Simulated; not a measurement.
# The substitutional impurity Co_B in BP (F-43m) at charge −1, part 2 of 2

Wanted: the geometry of Co_B at charge −1 in BP (F-43m), and the states that it brings. We take a cell of 54 host atoms with 1 B taken out and 1 Co put in.

Plane-wave PAW DFT, r2SCAN; relaxation and single points of a defect supercell at fixed charge in a uniform background.

So far: The structure; Relaxing the atoms, r2SCAN.

### Step 2. Relaxing the atoms, r2SCAN (continued)

Level of this step: plane-wave PAW DFT, r2SCAN; relaxation of all atoms of a defect supercell at fixed charge in a uniform background; PAW set soft_1.

Relaxation path:

```csv
step,energy less that of the first step (eV),largest force component (eV/Å)
1,0.0000,2.8629
2,-1.7713,0.9036
3,-2.1435,0.0343
4,-2.1435,0.0344
5,-2.1440,0.0080
```

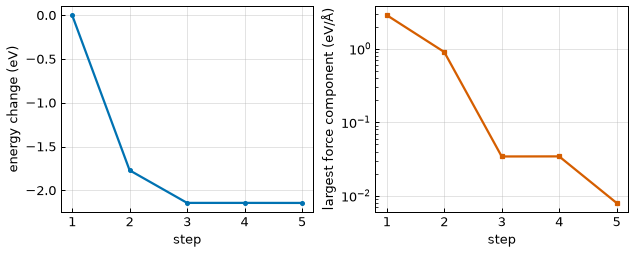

Energy and largest force along the relaxation.

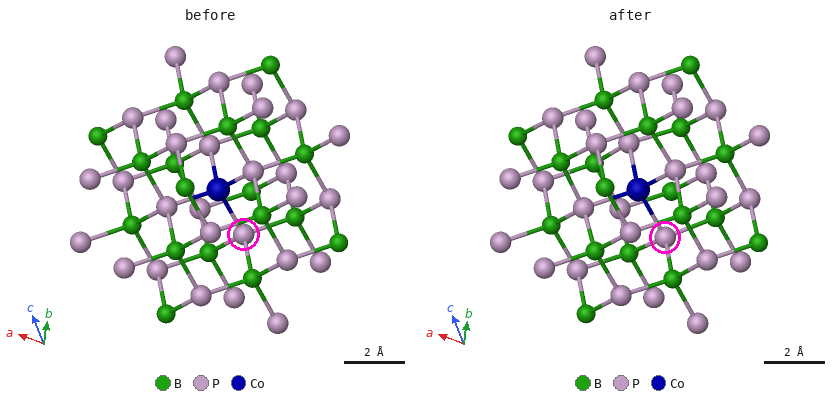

Before and after: the atoms that start within 5 Å of the centre. P22, which moves most, is ringed if it is among them.

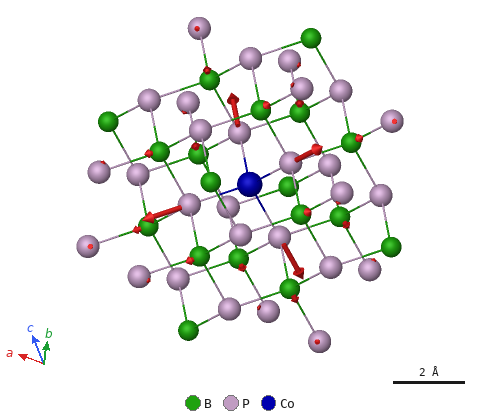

Displacements in the relaxation from the typed sites near the centre, exaggerated, the mean shift taken out; the longest in the cell stands for 0.13 Å.

The atoms that moved most (Å, from the sites as typed, ahead of the random displacement, the mean shift of all atoms taken out):

```csv
atom,dx,dy,dz,length
P22,-0.074,-0.074,-0.074,0.128
P40,-0.072,0.072,0.072,0.125
P28,0.072,-0.072,0.072,0.124
P24,0.072,0.071,-0.072,0.124
B51,0.012,-0.016,0.017,0.026
B25,0.017,0.012,-0.016,0.026
B5,-0.016,0.017,0.012,0.026
B35,0.017,-0.016,0.012,0.026
```

The largest force component ends at 0.0080 eV/Å, within the tolerance of 0.02 eV/Å. The energy fell by 2.14 eV, counted from the randomly displaced start.

Neighbours of Co47 at the end:

```csv
atom,distance (Å)
P22,2.087
P40,2.090
P24,2.090
P28,2.090
B29,3.226
B45,3.226
B41,3.226
B9,3.230
B5,3.231
B51,3.231
B37,3.231
B35,3.231
B25,3.231
B53,3.234
B11,3.234
B43,3.234
```

### Step 3. Single point

This run also reports how far each state near the gap is spread, and the spin density at the nuclei.

Input file qm1_M3.point/input.yaml:

```yaml
crystal:
  checkpoint: "../qm1_M3.relax.run"
  host: checkpoint
total_charge: -1
basis:
  ecutwfc: 500
  xc_grid: 2
hamiltonian:
  xc: r2scan
  pseudopotentials: { kind: paw, paw: { folder: soft_1 } }
kpoints:
  mp_grid: { grid: [2, 2, 2], shift: [0.5, 0.5, 0.5] }
magnetization:
  spin_polarized: true
  initial_magnetization: 3
  spin_locking: { lock_magnetization: hard }
scf:
  occupations: { method: fixed }
  max_iter: 80
output:
  forces: true
  eigenvalues: true
  charged_corrections:
    epsilon: 9.31
    static_epsilon: 9.42
    defect_position: [0.666667, 0.333333, 0.666667]
  eigenstates: { localisation: true }
  populations: true
  efg: {}
  band_densities: [{ bands: [v1, v1] }, { bands: [c1, c1] }]
  write_density: true
  write_potential: true
  volumetric_format: npy
  elf: true
checkpoint:
  read: "../qm1_M3.relax.run"
  write: "../qm1_M3.point.run"
  compress: false
  write_wavefunctions: false
  write_every: 100000
```

On the command line:

```
$ dft run input.yaml --threads 4 --pin off --max-ram 7536MiB --backend cpu --events-out ev --progress --plain --runs-dir out
```

Numbers of over 12 decimals in the logs are rounded to 6 here.

What it wrote:

```text
[...]
crystal.checkpoint: the structure is that of <dir>, a `relax` run, at its step 5: its result, under r2scan at a charge of -1 e; 54 atoms read, 1 with a starting moment; crystal.structure_sha256 for this input is
[...]
Crystal: 54 atoms, lattice volume = 630.129 Å³
Basis set: ecut = 500 eV, 16049 PW (Γ), exchange–correlation on 144×144×144 points (8 copies of the dense FFT grid, shifted against one another)
Bands: 171, of which v1, the nominal top of the filled ones, is band 116 counted from 1 (115 counted from 0)
Symmetry: 1 space group operations
[...]
k-points: 4 of 8 (time reversal used)
[...]
Stability of the state it starts from, as read at its close in the collinear treatment: not read, because the mixer in use, unlike msr1, does not test its closes by its own steps (another_mixer); its run was given moments
Starting moments: Σ|m| = 3 μB on 1 of 54 sites; this step starts from the density that it was given
[...]
SCF iter   1: F=—  HF=-29712.712287 eV  |F-HF|=—  |Δ(HF+E_count)|=         —  Δρ=1.58e-6 (↑1.47e-6 ↓1.58e-6)  dr2=4.06e-8  dr2_τ=1.53e-10  dr2_m=1.04e-10  M=3.000 μB ∫|m|=3.060 μB  β_m=1.20  ethr=5.57e-11  ⟨swp⟩=3.1  Hψ=3235  notcnv=0
[...]
SCF iter   2: F=-29712.712287 eV  HF=-29712.712287 eV  |F-HF|=1.65e-8  |Δ(HF+E_count)|=   1.31e-8  Δρ=1.24e-6 (↑1.15e-6 ↓1.24e-6)  dr2=2.43e-8  dr2_τ=9.14e-11  dr2_m=6.09e-11  M=3.000 μB ∫|m|=3.060 μB  ethr=1.76e-11  ⟨swp⟩=8.5  Hψ=6229  notcnv=0
SCF 1 converged in 2 iterations: F = -29712.712287 eV  dr2 = 2.43e-8
[...]
this state was not tested for a lower state beside it, because the mixer in use, unlike msr1, does not test its closes by its own steps (another_mixer; see scf.mixing.algorithm and scf.lower_state_search)
SCF converged after 2 iterations
Magnetization: 3.0000 μB (117.0000 up, 114.0000 down)
Absolute magnetization: 3.0606 μB (∫|ρ↑−ρ↓|, with the PAW one-centre terms)
[...]
Per-site moments (μB) at R_I (Å): [(0.000391872, 0.810469), (0.014782, 0.797386), (0.00030317, 0.810418), [... 51 left out ...]
Free energy (F): -29712.712287 eV
[...]
Internal energy: -29712.712287 eV  (E = F + TS)
E sigma→0 (E₀):  -29712.712287 eV
Fermi energy:    10.376007 (↑ 10.376007, ↓ 9.003440) eV
[...]
--- Forces (eV/Å), atoms counted from 1 ---
  atom   1  B     -0.00062800    -0.00079815     0.00066109
  atom   2  P      0.00265550     0.00124825    -0.00191880
  [... 19 atoms left out ...]
  atom  22  P      0.00356945    -0.00114902     0.00032941
  [... 1 atom left out ...]
  atom  24  P     -0.00278860     0.00453487     0.00045681
  [... 3 atoms left out ...]
  atom  28  P      0.00104428     0.00786717    -0.00056779
  atom  29  B     -0.00059793    -0.00191749     0.00107271
  [... 5 atoms left out ...]
  atom  35  B      0.00162524    -0.00098127     0.00103195
  [... 4 atoms left out ...]
  atom  40  P      0.00054166    -0.00037271    -0.00206624
  atom  41  B      0.00116102     0.00341306     0.00135333
  [... 3 atoms left out ...]
  atom  45  B      0.00171134     0.00171956     0.00182825
  [... 1 atom left out ...]
  atom  47  Co    -0.00092950    -0.00532942    -0.00411094
  [... 3 atoms left out ...]
  atom  51  B     -0.00161133    -0.00147296     0.00083804
  [... 3 atoms left out ...]
  max |Σ_I F_I| component: 8.53e-3 eV/Å
--- PAW observables at the nuclei: V_zz in 10²¹ V/m², potentials from the cell's mean, atoms counted from 1 ---
  [... 42 lines on atoms farther from the defect left out ...]
  atom  22  P  V_zz =    -5.892133   η = 0.0011   by run symmetry: allowed
            electrostatic potential = -1496.272397 V   contact ρ = 16083.986110 e/Å³   contact ρ_s (e/Å³): all electrons +0.303908, valence +0.281684
  [... 2 lines on atoms farther from the defect left out ...]
  atom  24  P  V_zz =    -6.242630   η = 0.0282   by run symmetry: allowed
[...]
atom  28  P  V_zz =    -6.240365   η = 0.0295   by run symmetry: allowed
[...]
atom  29  B  V_zz =    -0.228105   η = 0.5612   by run symmetry: allowed
[...]
atom  35  B  V_zz =    -0.250234   η = 0.7927   by run symmetry: allowed
[...]
atom  40  P  V_zz =    -6.242017   η = 0.0277   by run symmetry: allowed
[...]
atom  41  B  V_zz =    -0.228908   η = 0.5646   by run symmetry: allowed
[...]
atom  45  B  V_zz =    -0.228612   η = 0.5637   by run symmetry: allowed
[...]
atom  47  Co V_zz =    +0.157501   η = 0.0119   by run symmetry: allowed
[...]
atom  51  B  V_zz =    -0.250632   η = 0.7934   by run symmetry: allowed
[...]
--- Charged-cell corrections in eV (Makov–Payne, q = -1.000 e, ε = 9.310 of the electrons, 9.420 with the ions) ---
[...]
E_corr1          = +0.260537  (monopole, q²α_M/2εL)
  F Makov-Payne    = n/a  (the rows are of the electrons' constant alone; dft place-levels tells what screens the charge)
[...]
--- Band table (eV; the first three rows and the last of 8) ---
[...]
[... further k-points left out ...]
--- Löwdin populations: 54 sites ---
  site symbol       q [e]    m [muB]
     0      B      3.6431     0.0008
     1      P      4.2906     0.0282
  [... 19 atoms left out ...]
    21      P      4.6275     0.1998
  [... 1 atom left out ...]
    23      P      4.6341     0.1977
  [... 3 atoms left out ...]
    27      P      4.6340     0.1977
    28      B      3.6628     0.0189
  [... 5 atoms left out ...]
    34      B      3.6626     0.0180
  [... 4 atoms left out ...]
    39      P      4.6341     0.1978
    40      B      3.6630     0.0188
  [... 3 atoms left out ...]
    44      B      3.6629     0.0188
  [... 1 atom left out ...]
    46     Co     16.3970     1.5789
  [... 3 atoms left out ...]
    50      B      3.6627     0.0179
  [... 3 atoms left out ...]
  spilling = 0.008929 (of n_electrons = 231.000000)
--- Band densities, each state counted as filled ---
  window                                       electrons  max residual (eV)  cut levels
  bands: [v1, v1]                    1.000000 + 1.000000             7.3e-5           2
  bands: [c1, c1]                    1.000000 + 1.000000             5.7e-5           2
```

Elapsed: 68 s, on 4 threads of Arm Neoverse V1, shared host; peak memory 3.1 GiB.

States next to the filling edge at the first k-point, on the run's own zero (eigenstates.tsv). The participation number counts the atoms that a state is spread over, of 54; bands count from 0.

```csv
spin,band,energy (eV),occupation,participation,largest share on,share
down,108,8.194,1.00,23.4,Co47,0.17
down,109,8.347,1.00,38.3,Co47,0.10
down,110,8.735,1.00,2.3,Co47,0.65
down,111,8.735,1.00,2.3,Co47,0.65
down,112,9.003,1.00,40.5,Co47,0.09
down,113,9.003,1.00,40.5,Co47,0.09
down,114,10.944,0.00,6.5,Co47,0.37
down,115,11.310,0.00,50.5,Co47,0.03
down,116,11.311,0.00,50.5,P18,0.03
down,117,11.392,0.00,42.3,Co47,0.08
down,118,11.483,0.00,8.7,Co47,0.31
up,111,8.187,1.00,18.5,Co47,0.19
up,112,8.816,1.00,43.7,Co47,0.05
up,113,8.816,1.00,43.7,Co47,0.05
up,114,9.784,1.00,7.5,Co47,0.29
up,115,10.376,1.00,9.0,Co47,0.25
up,116,10.376,1.00,9.0,Co47,0.25
up,117,11.292,0.00,51.4,P50,0.03
up,118,11.292,0.00,51.4,P18,0.03
up,119,11.297,0.00,50.8,P14,0.03
up,120,11.564,0.00,46.1,P6,0.03
up,121,11.564,0.00,46.1,P10,0.03
```

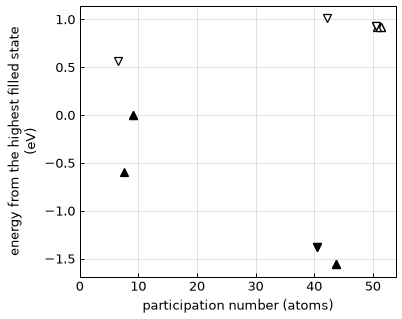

States next to the filling edge at the first k-point: energy against spread. Filled marks are occupied, open marks empty; triangles up and down are the spins.

Under r2SCAN at the first k-point of a 2×2×2 shifted mesh, the highest filled state is spin up, spread over 9 of 54 atoms, and the lowest empty one, 0.57 eV above it, is spin down, spread over 6 of 54 atoms.

Valence electrons by atom (Löwdin), nearest atoms first, with the excess over far atoms of the same element, which can also hold differences between inequivalent host sites (the log counts sites from 0):

```csv
atom,distance from the centre (Å),electrons,excess
Co47,0.01,16.397,-
P22,2.08,4.628,0.324
P28,2.08,4.634,0.331
P40,2.09,4.634,0.331
P24,2.10,4.634,0.331
B45,3.22,3.663,0.020
B29,3.22,3.663,0.019
B51,3.22,3.663,0.019
```

The largest moments in the atoms' spheres: Co47 1.47, P22 0.05, P40 0.05, P28 0.05, P24 0.05, P4 0.02 μB.

Isotropic hyperfine couplings from the contact spin densities (Fermi contact term with core polarisation, no dipolar part), the largest:

```csv
atom,isotope,distance from the centre (Å),contact spin density (e/Å³),A (MHz)
P4,31P,4.93,0.403,36.1
P34,31P,4.94,0.403,36.1
P20,31P,4.93,0.403,36.1
P2,31P,4.94,0.377,33.7
P16,31P,4.94,0.377,33.7
P32,31P,4.93,0.376,33.7
P22,31P,2.08,0.304,27.2
P24,31P,2.10,0.288,25.8
P28,31P,2.08,0.288,25.7
P40,31P,2.09,0.287,25.7
```

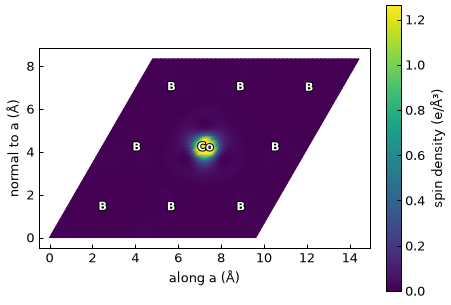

Spin density in the ac plane at fractional y = 0.333, through the centre, with atoms of B and Co within 0.45 Å of it.

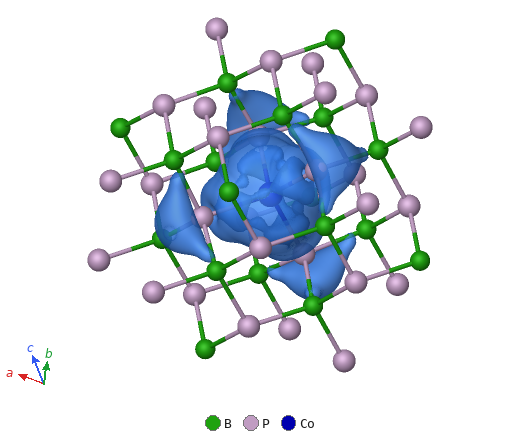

Surface of spin density = 0.018 e/Å³, which holds about 70 % of the integral of its size. Atoms within 5.5 Å of the centre are drawn.

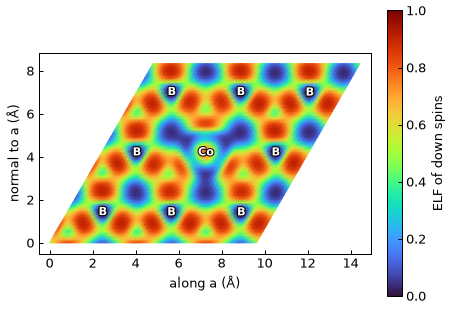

ELF of down spins in the ac plane at fractional y = 0.333, through the centre, with atoms of B and Co within 0.45 Å of it. It is the smooth field of the valence electrons, not physical close to the nuclei.

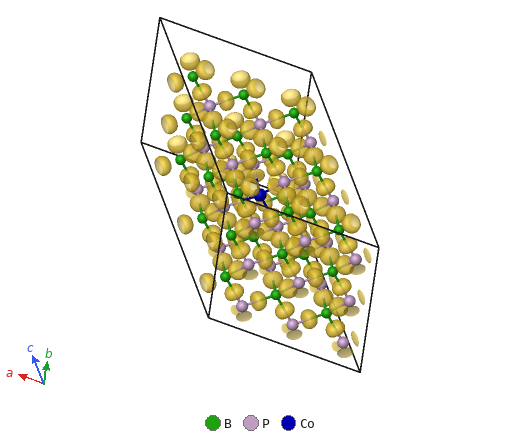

Surface of ELF of down spins = 0.85.

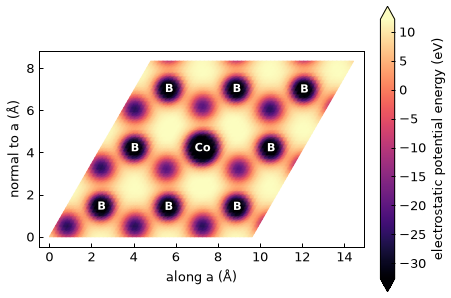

Electrostatic potential energy in the ac plane at fractional y = 0.333, through the centre, with atoms of B and Co within 0.45 Å of it. With pseudopotentials it is smooth inside the atoms' cores, unlike the true potential.

From the caveats of place-levels on the r2SCAN run of this state at a 2×2×2 shifted mesh, each cut to its opening words:

- charge −1 (3 μB): it parts from the run at its places by a charge that spreads by about 1.4 Å along one vector (1.4 Å or more is wide), by its potential at epsilon 9.31, taken [...]
- charge −1 (3 μB): its alignment with the host at atomic sites is doubtful: the mean over the far sites moves by +0.1394 eV from their farther parts to their nearer, more than [...]
- charge −1 (3 μB): flagged: stability check not made

### Step 4. Summary of results

```
charge                                                                 : −1
total moment                                                           : 3.00 μB, locked in the input
energy gained in the first finished relaxation of this state as set up : 2.14 eV, from the randomly displaced start
largest displacement from the ideal sites                              : 0.13 Å
neighbours of Co47                                                     : P 2.09, P 2.09, P 2.09, P 2.09, B 3.23, B 3.23, B 3.23, B 3.23, B 3.23, B 3.23, B 3.23, B 3.23, B 3.23, B 3.23 Å
correction by place-levels, image charge and alignment (r2SCAN)        : 0.04 eV
move of Co47 off its site                                              : 0.01 Å
highest filled state at the first k-point                              : spin up, spread over 9 of 54 atoms
lowest empty state at the first k-point                                : 0.57 eV above it, spin down, spread over 6 of 54 atoms
largest moment in an atom's sphere                                     : 1.47 μB on Co47
largest contact hyperfine coupling                                     : 36 MHz (31P, P4)
```

What this shows: At charge −1 the cell relaxes by 2.14 eV from its start (a figure that depends in part on that start) in its first finished relaxation; after the last one (r2SCAN) atoms stand up to 0.13 Å from the ideal sites; at the first k-point the highest filled state is spread over 9 of 54 atoms and the lowest empty one lies 0.57 eV above it. place-levels (r2SCAN) holds charge −1 at 3 μB, and puts (0/−1) at 0.98 eV and (−1/−2) at 1.41 eV (with band filling) above the valence top, with a gap of 1.41 eV. The energy fell by 2.144 eV from the randomly displaced start; against the sites as typed, P22 ends farthest off, by 0.13 Å, once the mean shift is taken out. Against a neutral run at the same places, place-levels reads the difference in charge as wide (1.39 Å where it is widest against the cell, wide from 1.36 Å); the carrier so read can be that of either run. What this leaves open: r2SCAN makes the gap too small and tends to spread out bound carriers.

[Logs are printed without paths, hosts, clocks, repeated set-up lines and the standing remarks that a program may print on its own settings, such as how far it seeks lower states.]

[Hosts, paths, dates, database ids (printed as entryN), source tags and the programs' standing remarks are cut or masked in the printed files.]

[A defect's name tells the site on which it was built; relaxed atoms can leave that site.]

[For some hosts the program warned that the k-mesh of the response run may be too coarse for force constants and the static dielectric constant; such warnings are not shown here.]
